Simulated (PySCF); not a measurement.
# RbF (SMILES [F][Rb]): B2PLYP/def2-TZVP (core potential)

Aim: the vertical singlet–triplet gap of RbF at B2PLYP/def2-TZVP (core potential), from 2 runs. Input form: a Python script.

The results are computed with PySCF 2.14.0.

6 further runs of the same task are left out: 6 set aside as unsound or not needed.

## Step 1: The molecule

RbF: 2 atoms, total charge 0, spin state singlet. As SMILES, `[F][Rb]`. Geometry: relaxed at PBE0-D4/def2-TZVP.

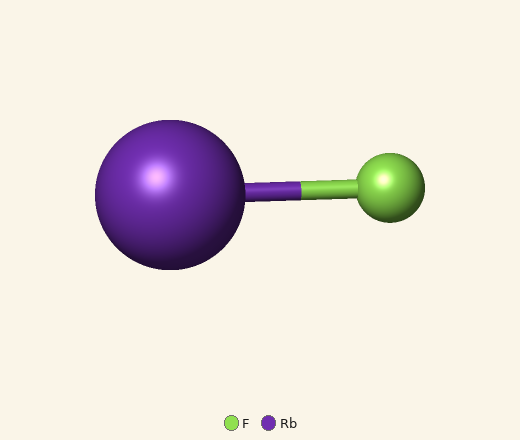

Viewed from a chosen angle; fluorine green, rubidium purple.

## Step 2: The energy at B2PLYP/def2-TZVP (core potential)

Input file input.py:

```python
from pyscf import gto, dft, mp

system = gto.M(
    atom='''
F        0.000000       0.000000      -0.070970
Rb       0.000000       0.000000       2.268560
''',
    ecp={'Rb': 'def2-svp'},
    basis='def2-tzvp',
    verbose=4,
    max_memory=1860,
    spin=0,
    charge=0,
)

myscf = dft.RKS(system, xc='0.53*HF + 0.47*B88, 0.73*LYP')
myscf.conv_tol = 1e-10
myscf.grids.level = 5
myscf.kernel()
if not myscf.converged:
    myscf = myscf.newton().run(myscf.mo_coeff, myscf.mo_occ)

pt = mp.MP2(myscf, frozen=1).run()
e_tot = myscf.e_tot + 0.27 * pt.e_corr
print('PT2 part  %.8f' % (0.27 * pt.e_corr))
print('Final energy', e_tot)
```

Run with:

```
$ OMP_NUM_THREADS=1 python input.py
```

The log of the run:

```text
PySCF version 2.14.0

[INPUT] num. atoms = 2
[INPUT] num. electrons = 18
[INPUT] charge = 0
[INPUT] spin (= nelec alpha-beta = 2S) = 0
[INPUT] symmetry False subgroup None
[INPUT] Mole.unit = angstrom
[INPUT] Symbol           X                Y                Z      unit          X                Y                Z       unit  Magmom
[INPUT]  1 F      0.000000000000   0.000000000000  -0.070970000000 AA    0.000000000000   0.000000000000  -0.134113863060 Bohr   0.0
[INPUT]  2 Rb     0.000000000000   0.000000000000   2.268560000000 AA    0.000000000000   0.000000000000   4.286957097143 Bohr   0.0

nuclear repulsion = 18.3213526154911
number of shells = 24
number of NR pGTOs = 89
number of NR cGTOs = 64
basis = def2-tzvp
ecp = {'Rb': 'def2-svp'}

******** <class 'pyscf.dft.rks.RKS'> ********
method = RKS
initial guess = minao
damping factor = 0
level_shift factor = 0
DIIS = <class 'pyscf.scf.diis.CDIIS'>
diis_start_cycle = 1
diis_space = 8
diis_damp = 0
SCF conv_tol = 1e-10
SCF conv_tol_grad = None
SCF max_cycles = 50
direct_scf = True
direct_scf_tol = 1e-13
XC library pyscf.dft.libxc version 7.0.0
    S. Lehtola, C. Steigemann, M. J.T. Oliveira, and M. A.L. Marques.,  SoftwareX 7, 1–5 (2018)
XC functionals = 0.53*HF + 0.47*B88, 0.73*LYP
    A. D. Becke.,  Phys. Rev. A 38, 3098 (1988)
    C. Lee, W. Yang, and R. G. Parr.,  Phys. Rev. B 37, 785 (1988)
    B. Miehlich, A. Savin, H. Stoll, and H. Preuss.,  Chem. Phys. Lett. 157, 200 (1989)
radial grids:
    Treutler-Ahlrichs [JCP 102, 346 (1995); DOI:10.1063/1.469408] (M4) radial grids

becke partition: Becke, JCP 88, 2547 (1988); DOI:10.1063/1.454033
pruning grids: <function nwchem_prune>
grids dens level: 5
symmetrized grids: False
atomic radii adjust function: <function treutler_atomic_radii_adjust>
small_rho_cutoff = 0
Set gradient conv threshold to 1e-05
Initial guess from minao.
tot grids = 91208
init E= -120.771498174032
  HOMO = -0.665544943197636  LUMO = -0.165349401257522  gap/eV = 13.61101
cycle= 1 E= -123.654255248845  delta_E= -2.88  |g|= 0.826  |ddm|= 2.26
  HOMO = -0.0588458793892038  LUMO = -0.0248901405427146  gap/eV = 0.92398
cycle= 2 E= -123.331317311138  delta_E= 0.323  |g|= 1.58  |ddm|= 1.42
  HOMO = -0.300847184916865  LUMO = -0.0293220258573753  gap/eV = 7.38858
cycle= 3 E= -123.780950509384  delta_E= -0.45  |g|= 0.0805  |ddm|=    1
  HOMO = -0.285978380131486  LUMO = -0.0293952670800733  gap/eV = 6.98198
cycle= 4 E= -123.782572838628  delta_E= -0.00162  |g|= 0.0155  |ddm|= 0.101
  HOMO = -0.287393467686814  LUMO = -0.0281519149788825  gap/eV = 7.05432
cycle= 5 E= -123.782636697163  delta_E= -6.39e-05  |g|= 0.00348  |ddm|= 0.0212
  HOMO = -0.288934132803389  LUMO = -0.0279148124052387  gap/eV = 7.10270
cycle= 6 E= -123.782641645915  delta_E= -4.95e-06  |g|= 0.000487  |ddm|= 0.00638
  HOMO = -0.288912945489145  LUMO = -0.0279292548448681  gap/eV = 7.10173
cycle= 7 E= -123.7826418741  delta_E= -2.28e-07  |g|= 0.000132  |ddm|= 0.00162
  HOMO = -0.28888009778558  LUMO = -0.0279270284053914  gap/eV = 7.10089
cycle= 8 E= -123.782641890643  delta_E= -1.65e-08  |g|= 2.12e-05  |ddm|= 0.000529
  HOMO = -0.288872778898693  LUMO = -0.0279277256093154  gap/eV = 7.10068
cycle= 9 E= -123.782641890919  delta_E= -2.77e-10  |g|= 3.84e-06  |ddm|= 6.42e-05
  HOMO = -0.288873609468926  LUMO = -0.0279279985074307  gap/eV = 7.10069
cycle= 10 E= -123.782641890924  delta_E= -4.32e-12  |g|= 5.27e-07  |ddm|= 5.79e-06
  HOMO = -0.288873822523121  LUMO = -0.0279279958180581  gap/eV = 7.10070
Extra cycle  E= -123.782641890924  delta_E= 5.68e-14  |g|= 2.28e-07  |ddm|= 7.69e-07
converged SCF energy = -123.782641890924

******** <class 'pyscf.mp.mp2.RMP2'> ********
nocc = 8, nmo = 63
frozen orbitals 1
E(RMP2) = -124.186825097814  E_corr = -0.404183206889886
E(SCS-RMP2) = -124.172451768438  E_corr = -0.389809877513855
E_corr(same-spin) = -0.109857658562317
E_corr(oppo-spin) = -0.294325548327569
PT2 part  -0.10912947
Final energy -123.891771356784
```

It took 3.3 s on 1 thread of Arm Neoverse V2, shared host; peak memory 0.3 GiB.

## Step 3: The triplet

Input file job.py:

```python
from pyscf import gto, dft, mp

system = gto.M(
    atom='''
F      0.000000     0.000000    -0.134114
Rb     0.000000     0.000000     4.286957
''',
    spin=2,
    max_memory=1860,
    ecp={'Rb': 'def2-svp'},
    basis='def2-tzvp',
    verbose=3,
    unit='bohr',
)

calc0 = dft.UKS(system)
calc0.xc = '0.53*HF + 0.47*B88, 0.73*LYP'
calc0.conv_tol = 1e-10
calc0.grids.level = 5
calc0.kernel()
if not calc0.converged:
    calc0 = calc0.newton().run(calc0.mo_coeff, calc0.mo_occ)

pt = mp.MP2(calc0, frozen=1).run()
etot = calc0.e_tot + 0.27 * pt.e_corr
print('PT2 part  %.8f' % (0.27 * pt.e_corr))
print('E = %.10f Eh' % etot)
```

Run with:

```
$ OMP_NUM_THREADS=1 python job.py
```

The log of the run:

```text
WARN: HOMO -0.16534940133063 >= LUMO -0.665544942482246

WARN: HOMO -0.104609707593909 >= LUMO -0.207772483113438

WARN: HOMO -0.112310318525928 >= LUMO -0.190294653769996

WARN: HOMO -0.112043637189657 >= LUMO -0.197699735178908

WARN: HOMO -0.111876823146702 >= LUMO -0.193825105091953

WARN: HOMO -0.111996325048658 >= LUMO -0.194203790874674

WARN: HOMO -0.112026096187286 >= LUMO -0.194303630821885

WARN: HOMO -0.112027562697641 >= LUMO -0.194320788523513

WARN: HOMO -0.112028206315209 >= LUMO -0.194314740541863

WARN: HOMO -0.112027973567066 >= LUMO -0.194314819469398

WARN: HOMO -0.112027912770188 >= LUMO -0.194314222574313

converged SCF energy = -123.61305876426  <S^2> = 2.0026944  2S+1 = 3.0017957
E(UMP2) = -123.930991701799  E_corr = -0.31793293753834
E(SCS-UMP2) = -123.922084326141  E_corr = -0.30902556188065
PT2 part  -0.08584189
E = -123.6989006574 Eh
```

Wall time 6 s (1 thread of Arm Neoverse V2, shared host); peak memory 0.31 GiB.

## Step 4: Outcome

At B2PLYP/def2-TZVP (core potential), 1 core orbital frozen:

```
                                                         quantity          value
                                            singlet: total energy  -123.89177 Eh
                                singlet: dipole moment (SCF part)         9.21 D
                       singlet: HOMO energy (SCF part's orbitals)       -7.86 eV
                       singlet: LUMO energy (SCF part's orbitals)       -0.76 eV
                     singlet: HOMO–LUMO gap (SCF part's orbitals)        7.10 eV
                                            triplet: total energy  -123.69890 Eh
                                triplet: dipole moment (SCF part)         1.69 D
triplet: HOMO energy (SCF part's orbitals) (highest over α and β)       -3.05 eV
                                                    triplet: ⟨S²⟩          2.003
                 vertical energy of the triplet above the singlet       5.248 eV
```

**Reading.** At this shape the triplet lies 5.25 eV (121 kcal/mol) above the singlet.
